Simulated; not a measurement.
## Where Si_Hf puts its levels in the gap of HfO2 (P2_1/c)

Wanted: the transition levels of a substitutional impurity in HfO2 (P2_1/c), from a cell of 96 host atoms with 1 Hf taken out and 1 Si put in.

Method: place-levels on r2SCAN runs: charge-transition levels and formation energies with image-charge correction and potential alignment at the atomic sites; PAW set soft_1.

## (1) The structure

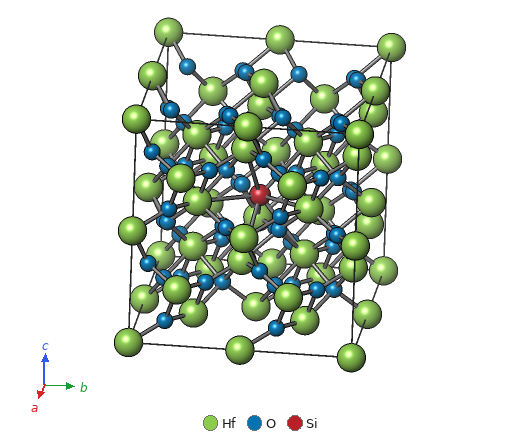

Start, viewed slightly off an axis; hafnium green, oxygen blue, silicon red. Bonds to atoms that aren't drawn are left out. Some periodic images of atoms are drawn too.

The cell holds 96 atoms: 31 Hf, 64 O and 1 Si. Its edges and angles: a = 10.229 Å, b = 10.363 Å, c = 10.593 Å, α = 90.0°, β = 99.5°, γ = 90.0°. It derives from HfO2 (space group P2_1/c). Nearest the centre at fractional (0.638, 0.521, 0.604): Si88 at 0.00 Å, O93 at 2.04 Å, O22 at 2.05 Å, O68 at 2.14 Å, O84 at 2.14 Å, O91 at 2.16 Å, O53 at 2.24 Å, O90 at 2.25 Å.

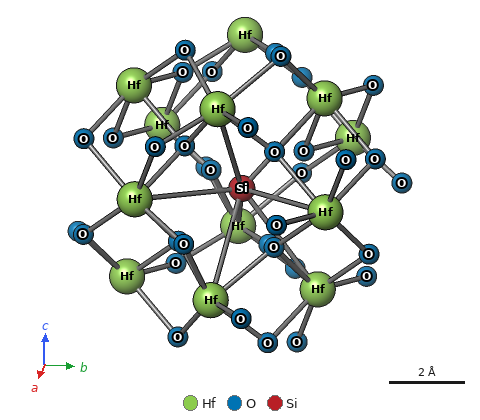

The atoms within 5 Å of the centre.

Known beforehand: the electronic dielectric constant, principal values (4.69, 5.07, 5.10), and the static one, principal values (14.94, 18.84, 20.97), from a response run on this crystal (DFPT, PBEsol) at that run's own cell.

The cell's shortest repeat is 10.2 Å.

## (2) Charge states

Levels follow from differences of total energies between charge states, each relaxed by itself.

Each atom starts 0.05 Å or so off its site in a random direction. Forces are taken at one point at (¼, ¼, ¼). The cell holds 1 electron more than the neutral one, with a uniform background that keeps it neutral on the whole. The electron count is odd, so at least one spin is unpaired; this run locks the moment at 1 μB.

The sampling was tested on the host first: at the k-points planned (1x1x1 shifted 0.25 0.25 0.25) its energy lies 0.000 eV an atom from the dense-mesh value, under the bound of 0.02 eV set for this test; that bounds the host's error, not the defect's.

One state's input; the others differ in charge, spin, start and seed, and in occupations where the table says so.

Contents of qm1_M1.relax/input.yaml:

```yaml
crystal:
  lattice:
    - [5.1147261, 0.0, 0.00439019]
    - [0.0, 5.18131446, 0.0]
    - [-0.87521973, 0.0, 5.22383692]
  atoms:
    - { symbol: Hf, position: [0.27617736, 0.45817268, 0.70826145] }
    - { symbol: Hf, position: [0.72382264, 0.95817268, 0.79173855] }
    - { symbol: Hf, position: [0.72382264, 0.54182732, 0.29173855] }
    - { symbol: Hf, position: [0.27617736, 0.04182732, 0.20826145] }
    - { symbol: O, position: [0.44799702, 0.74237159, 0.97842199] }
    - { symbol: O, position: [0.55200298, 0.24237159, 0.52157801] }
    - { symbol: O, position: [0.55200298, 0.25762841, 0.02157801] }
    - { symbol: O, position: [0.44799702, 0.75762841, 0.47842199] }
    - { symbol: O, position: [0.06994267, 0.3334755, 0.34426316] }
    - { symbol: O, position: [0.93005733, 0.8334755, 0.15573684] }
    - { symbol: O, position: [0.93005733, 0.6665245, 0.65573684] }
    - { symbol: O, position: [0.06994267, 0.1665245, 0.84426316] }
  supercell: [2, 2, 2]
  defects: [{ substitution: { at: 87, symbol: Si } }]
total_charge: -1
basis:
  ecutwfc: 500
  xc_grid: 2
hamiltonian:
  xc: r2scan
  pseudopotentials: { kind: paw, paw: { folder: soft_1 } }
kpoints:
  mp_grid: { grid: [1, 1, 1], shift: [0.25, 0.25, 0.25] }
magnetization:
  spin_polarized: true
  initial_magnetization: 1
  spin_locking: { lock_magnetization: hard }
scf:
  occupations: { method: fixed }
  max_iter: 80
output:
  forces: true
  charged_corrections:
    epsilon: [[5.04, 0.0, 0.14], [0.0, 5.07, 0.0], [0.14, 0.0, 4.75]]
    static_epsilon: [[20.65, 0.0, 1.35], [0.0, 18.84, 0.0], [1.35, 0.0, 15.26]]
relax:
  f_tol: 0.02
  max_steps: 80
  random_displacement: { amplitude: 0.05, seed: 3337 }
checkpoint:
  write: "../qm1_M1.relax.run"
  compress: false
  write_wavefunctions: true
  write_every: 100000
```

Command:

```console
> dft run input.yaml --threads 5 --pin off --max-ram 37683MiB --backend cuda --events-out ev --progress --plain --runs-dir out
```

The relaxed structure is kept and the sampling changed to a 2×2×2 shifted mesh.

The run of this state that the levels use, under r2SCAN:

Contents of qm1_M1.point/input.yaml:

```yaml
crystal:
  checkpoint: "../qm1_M1.relax.run"
  host: checkpoint
total_charge: -1
basis:
  ecutwfc: 500
  xc_grid: 2
hamiltonian:
  xc: r2scan
  pseudopotentials: { kind: paw, paw: { folder: soft_1 } }
kpoints:
  mp_grid: { grid: [2, 2, 2], shift: [0.5, 0.5, 0.5] }
magnetization:
  spin_polarized: true
  initial_magnetization: 1
  spin_locking: { lock_magnetization: hard }
scf:
  occupations: { method: fermi_dirac, width: 0.01 }
  max_iter: 80
output:
  forces: true
  eigenvalues: true
  charged_corrections:
    epsilon: [[5.04, 0.0, 0.14], [0.0, 5.07, 0.0], [0.14, 0.0, 4.75]]
    static_epsilon: [[20.65, 0.0, 1.35], [0.0, 18.84, 0.0], [1.35, 0.0, 15.26]]
    defect_position: [0.638089, 0.520914, 0.604131]
  eigenstates: { localisation: true }
  populations: true
  efg: {}
  band_densities: [{ bands: [v1, v1] }, { bands: [c1, c1] }]
  write_density: true
  write_potential: true
  volumetric_format: npy
  elf: true
checkpoint:
  read: "../qm1_M1.relax.run"
  write: "../qm1_M1.point.run"
  compress: false
  write_wavefunctions: false
  write_every: 100000
```

Relaxations under r2SCAN at one point at (¼, ¼, ¼); times on 1 × NVIDIA H100 80GB HBM3 with 5 threads of AMD EPYC 7R13 (Zen 3), shared host:

```
charge  moment (μB)  occupations    outcome  steps  largest displacement against the far atoms (Å)  time
    −1            1        fixed  converged      9                                            0.61  40 s
     0            0        fixed  converged      9                                            0.56  26 s
    +1            1        fixed  converged     15                                            0.72  62 s
```

Single points under r2SCAN at a 2×2×2 shifted mesh; times on 1 × NVIDIA H100 80GB HBM3 with 5 threads of AMD EPYC 7R13 (Zen 3), shared host:

```
charge  moment (μB)  occupations    outcome  time
    −1            1  fermi-dirac  converged  46 s
     0            0  fermi-dirac  converged  17 s
    +1            1  fermi-dirac  converged  46 s
```

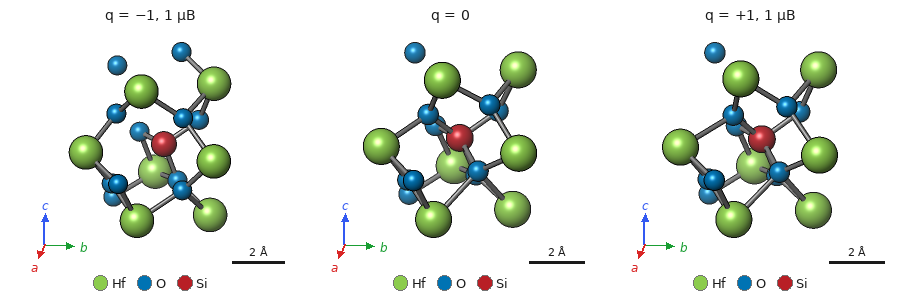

The structures near the centre after relaxation with r2SCAN, by charge. Bonds to atoms that aren't drawn are left out.

Distances (Å) from Si88 to the nearest atoms after relaxation with r2SCAN:

```
charge  moment (μB)      1.      2.      3.      4.      5.      6.
    −1            1  O 1.67  O 1.67  O 1.70  O 2.66  O 2.71  O 2.73
     0            0  O 1.72  O 1.76  O 1.80  O 1.81  O 1.88  O 2.49
    +1            1  O 1.71  O 1.76  O 1.77  O 1.79  O 1.88  O 2.51
```

## (3) Placing the levels, r2SCAN

A charged cell interacts with its images and the background, and its potential has another zero than the host's. place-levels removes the first by a point-charge model, screened by the static dielectric constant since the ions have relaxed around the charge, and the second by comparing potentials at atoms far from the defect.

The host is a run of the defect-free crystal in the same cutoffs, grids and k-points, so that basis and sampling errors cancel in part in the differences. Its band edges come from a run of the primitive cell that searches the zone for them. The host is run in a cell of 24 atoms on a matching mesh. Chemical potentials are energies per atom of Hf (hcp) and Si (diamond), run with the same functional and cutoff.

Contents of levels.point.yaml:

```yaml
host:
  run: host.point.run
  levels_from: { run: edges.point.run }
states: [qm1_M1.point.run, q0.point.run, qp1_M1.point.run]
geometry_from:
  qm1_M1.point.run: qm1_M1.relax.run
  q0.point.run: q0.relax.run
  qp1_M1.point.run: qp1_M1.relax.run
  host.point.run: host.relax.run
chemical_potentials:
  Hf:
    energy: -15733.791958
    dataset: "<sha256 of the dataset>"
  Si:
    energy: -639.06578
    dataset: <sha256 of the dataset>
epsilon:
  - [5.04, 0.0, 0.14]
  - [0.0, 5.07, 0.0]
  - [0.14, 0.0, 4.75]
static_epsilon:
  - [20.65, 0.0, 1.35]
  - [0.0, 18.84, 0.0]
  - [1.35, 0.0, 15.26]
vertical:
  - { from: qm1_M1.point.run, to: qm1_M1.point_neutral.run }
  - { from: qp1_M1.point.run, to: qp1_M1.point_neutral.run }
```

Command:

```console
> dft place-levels levels.point.yaml -- --threads 5 --pin off --max-ram 37683MiB
```

Numbers of over 12 decimals in the logs are rounded to 6 here.

Output:

```text
[... repeated set-up lines and file paths are left out, and long positions are rounded to six places ...]
(+1/0) 0.097 eV above the valence edge, 4.499 eV under the conduction edge
(0/-1) 3.949 eV above the valence edge, 0.647 eV under the conduction edge
formation energy of charge +1: +4.695 eV with the Fermi level at the valence edge
formation energy of charge 0: +4.792 eV with the Fermi level at the valence edge
formation energy of charge -1: +8.740 eV with the Fermi level at the valence edge
vertical -1 to 0: no energy, since no alignment is typed
  the change from vertical[0].from (qm1_M1.point.run) to vertical[0].to (qm1_M1.point_neutral.run): by its potential at epsilon [[5.04, 0, 0.14], [0, 5.07, 0], [0.14, 0, 4.75]] it stands at 0.653 0.518 0.604, with an rms radius of about 1.4 Å (0.8 0.8 0.8 Å [...]
vertical +1 to 0: no energy, since no alignment is typed
  the change from vertical[1].from (qp1_M1.point.run) to vertical[1].to (qp1_M1.point_neutral.run): by its potential at epsilon [[5.04, 0, 0.14], [0, 5.07, 0], [0.14, 0, 4.75]] it stands at 0.779 0.587 0.766, with an rms radius of about 1.6 Å (0.6 1.4 0.4 Å [...]
  edges by r2scan of host.levels_from (edges.point.run), its mesh sampled to repeats of 30.69 Å (the valence edge +0.092 eV and the conduction edge -0.106 eV from those of the host's own run), gap 4.596 eV; the host is sampled to repeats of 26.92 Å
  the defect's cells are sampled to repeats of 26.92 Å, like sampling
  charge +1: -524982.2519 eV with its correction of -0.202 eV, at epsilon [[20.65, 0, 1.35], [0, 18.84, 0], [1.35, 0, 15.26]], aligned at sites: -0.3106 eV, mean over 48 atomic sites at or beyond 5.11 Å from the defect at [0.6381, 0.5209, 0.6041], with [...]
  charge 0: +0.000 eV for its dipole among its images, +0.105 omitted
  charge -1: -524953.0188 eV with its correction of +0.354 eV, at epsilon [[20.65, 0, 1.35], [0, 18.84, 0], [1.35, 0, 15.26]], aligned at sites: -0.2456 eV, mean over 48 atomic sites at or beyond 5.11 Å from the defect at [0.6381, 0.5209, 0.6041], with [...]
  of states[2] (qp1_M1.point.run): its displacements don't fall off away from the defect: farther atoms stand 0.028 Å off the host's places. [...]
  of states[1] (q0.point.run): the far atoms show a dipole or second moment of the defect's charge, for which the correction takes or leaves out 0.105 eV: further moments aren't read, and the relaxed atoms' own pattern can pass for one, so compare a larger [...]
  of states[0] (qm1_M1.point.run): the far atoms show a dipole or second moment of the defect's charge, for which the correction takes or leaves out 0.074 eV: further moments aren't read, and the relaxed atoms' own pattern can pass for one, so compare a [...]
  of vertical[0].from (qm1_M1.point.run): its displacements don't fall off away from the defect: farther atoms stand 0.023 Å off the host's places. [...]
  of vertical[0].to (qm1_M1.point_neutral.run): its displacements don't fall off away from the defect: farther atoms stand 0.023 Å off the host's places. [...]
  of vertical[1].from (qp1_M1.point.run): its displacements don't fall off away from the defect: farther atoms stand 0.028 Å off the host's places. [...]
  of vertical[1].to (qp1_M1.point_neutral.run): its displacements don't fall off away from the defect: farther atoms stand 0.028 Å off the host's places. [...]
```

Elapsed: 0.47 s, on 5 threads of AMD EPYC 7R13 (Zen 3), shared host.

Levels between the charges placed, in eV above the valence top:

```
        gap (eV)  (+1/0)  (0/−1)
r2SCAN      4.60    0.10    3.95
```

Corrections by state:

```
charge  moment (μB)  image terms and alignment (eV)  band filling (eV)                                  ε used  over the lowest of its charge, as the program ranks them, band filling apart (eV)
    +1          1.0                          -0.202                  -  principal values (14.94, 18.84, 20.97)                                                                              0.000
     0          0.0                           0.000                  -                                       -                                                                              0.000
    −1          1.0                           0.354                  -  principal values (14.94, 18.84, 20.97)                                                                              0.000
```

The charged structures listed were also run neutral, and place-levels reads from each pair, by the potential or the spins, how wide the charge is by which they differ; that can be the carrier of either run.

```
charge  rms radius (Å)  spread where it is widest against the cell (Å)  wide from (Å)  reading
    +1             1.6                                            1.40           1.79   narrow
    −1             1.4                                            0.80           1.75   narrow
```

The neutral runs of these pairs need not share the spin of the lowest neutral state, and very wide values only mean spread over the cell.

From the program's caveats on the states, each cut to its opening words:

- charge +1 (1 μB): its displacements don't fall off away from the defect: farther atoms stand 0.028 Å off the host's places
- charge +1 (1 μB), −1 (1 μB): flagged: stability check not made
- charge 0: the far atoms show a dipole or second moment of the defect's charge, for which the correction takes or leaves out 0.105 eV: further moments aren't read, and [...]
- charge 0: its displacements don't fall off away from the defect: farther atoms stand 0.038 Å off the host's places
- charge −1 (1 μB): the far atoms show a dipole or second moment of the defect's charge, for which the correction takes or leaves out 0.074 eV: further moments aren't read, and [...]
- charge −1 (1 μB): its displacements don't fall off away from the defect: farther atoms stand 0.023 Å off the host's places

The host's formation energy from the elements is -3.796 eV per atom; it sets how far the chemical potentials can move.

Limit set by the element alone; other compounds of these elements are not counted. Chemical potentials from the elements' reference states: Hf 0.00 eV, O -5.69 eV, Si 0.00 eV. Formation energies (Hf-rich), with the Fermi level at the valence top and at the conduction bottom (gap 4.60 eV):

```
charge  at valence top (eV)  at conduction bottom (eV)  correction included (eV)
    +1                 4.69                       9.29                     -0.20
     0                 4.79                       4.79                      0.00
    −1                 8.74                       4.14                      0.35
```

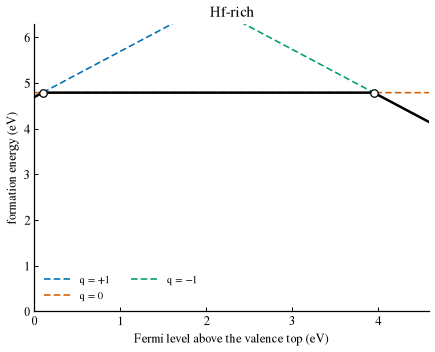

Formation energy against Fermi level; the thick line follows the lowest charge state and circles mark the transition levels.

Limit set by the element alone; other compounds of these elements are not counted. Chemical potentials from the elements' reference states: O 0.00 eV, Hf -11.39 eV, Si 0.00 eV. Formation energies (O-rich), with the Fermi level at the valence top and at the conduction bottom (gap 4.60 eV):

```
charge  at valence top (eV)  at conduction bottom (eV)  correction included (eV)
    +1                -6.69                      -2.10                     -0.20
     0                -6.60                      -6.60                      0.00
    −1                -2.65                      -7.24                      0.35
```

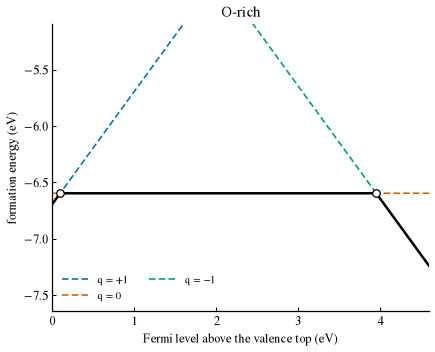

Formation energy against Fermi level; the thick line follows the lowest charge state and circles mark the transition levels.

## (4) Effect of the sampling

The relaxations' own energies give the levels at their sampling, for comparison.

Contents of levels.relax_mesh.yaml:

```yaml
host:
  run: host.relax.run
  levels_from: { run: edges.relax.run }
states: [qm1_M1.relax.run, q0.relax.run, qp1_M1.relax.run]
chemical_potentials:
  Hf:
    energy: -15733.791958
    dataset: "<sha256 of the dataset>"
  Si:
    energy: -639.06578
    dataset: <sha256 of the dataset>
```

Command:

```console
> dft place-levels levels.relax_mesh.yaml -- --threads 5 --pin off --max-ram 37683MiB
```

Output:

```text
(+1/0) 0.098 eV above the valence edge, 4.498 eV under the conduction edge
(0/-1) 3.947 eV above the valence edge, 0.648 eV under the conduction edge
formation energy of charge +1: +4.694 eV with the Fermi level at the valence edge
formation energy of charge 0: +4.792 eV with the Fermi level at the valence edge
formation energy of charge -1: +8.740 eV with the Fermi level at the valence edge
  edges by r2scan of host.levels_from (edges.relax.run), its mesh sampled to repeats of 30.69 Å (the valence edge +0.096 eV and the conduction edge -0.182 eV from those of the host's own run), gap 4.596 eV; the host is sampled to repeats of 14.56 Å
[... the lines on each state left out ...]
```

It took 0.17 s on 5 threads.

Levels between neighbouring charges, in eV above the valence top:

```
                        gap (eV)  (+1/0)  (0/−1)
one point at (¼, ¼, ¼)      4.60    0.10    3.95
  a 2×2×2 shifted mesh      4.60    0.10    3.95
```

Going from one point at (¼, ¼, ¼) to a 2×2×2 shifted mesh moves the levels that carry no band-filling term by up to 0.00 eV and formation energies against the elements by up to 0.00 eV.

## (5) What came out

| Item | Value |
| --- | --- |
| gap of the host | 4.60 eV (r2SCAN) |
| level (plus 1/0) | 0.10 eV above the valence top |
| level (0/minus 1) | 3.95 eV above the valence top |
| lowest of the charges placed, just above the valence top (0.02 eV) | +1 |
| lowest of the charges placed, just below the conduction bottom (0.02 eV) | −1 |
| lowest formation energy at mid-gap of the charges run, Hf-rich | 4.79 eV |
| lowest formation energy at mid-gap of the charges run, O-rich | -6.60 eV |

What this shows: Of the charges placed (−1, 0 and +1), the lowest changes at 0.10 eV (+1/0) and 3.95 eV (0/−1) above the valence top, in a gap of 4.60 eV. (+1/0) lies nearer to a band edge than the share of the finite-size correction in it (0.20 eV), and that correction holds for a localised charge alone. (+1/0) lies 0.10 eV from a band edge, less than the doubt on such levels. Charges above +1 and below −1 were not placed, so these runs say nothing of levels that involve them. States placed: +1 at 1 μB; 0 at 0 μB; −1 at 1 μB. Other spin states or structures, where not listed, weren't placed. Si is taken at its element; compounds, which aren't counted here, bound the chemical potentials and would shift these formation energies. The lowest formation energy (O-rich) is negative across the gap, so the defect would form by itself: these chemical potentials lie beyond what competing compounds allow, or the host is unstable against it. Going from one point at (¼, ¼, ¼) to a 2×2×2 shifted mesh moves the levels that carry no band-filling term by up to 0.00 eV and formation energies against the elements by up to 0.00 eV. What this leaves open: r2SCAN makes the gap too small and tends to spread out bound carriers; where a gas molecule sets a chemical potential or the host's formation energy, its binding is uncorrected; spin–orbit coupling, which can matter with heavy atoms, is left out.

[Logs are printed without paths, hosts, clocks, repeated set-up lines and the standing remarks that a program may print on its own settings, such as how far it seeks lower states.]

[Hosts, paths, dates, database ids (printed as entryN), source tags and the programs' standing remarks are cut or masked in the printed files.]

[Where a table of states has a column of steps, it counts the stored structures, which are thinned; the runs took as many ionic steps or more.]

[A defect's name tells the site on which it was built; relaxed atoms can leave that site.]

[For some hosts the program warned that the k-mesh of the response run may be too coarse for force constants and the static dielectric constant; such warnings are not shown here.]
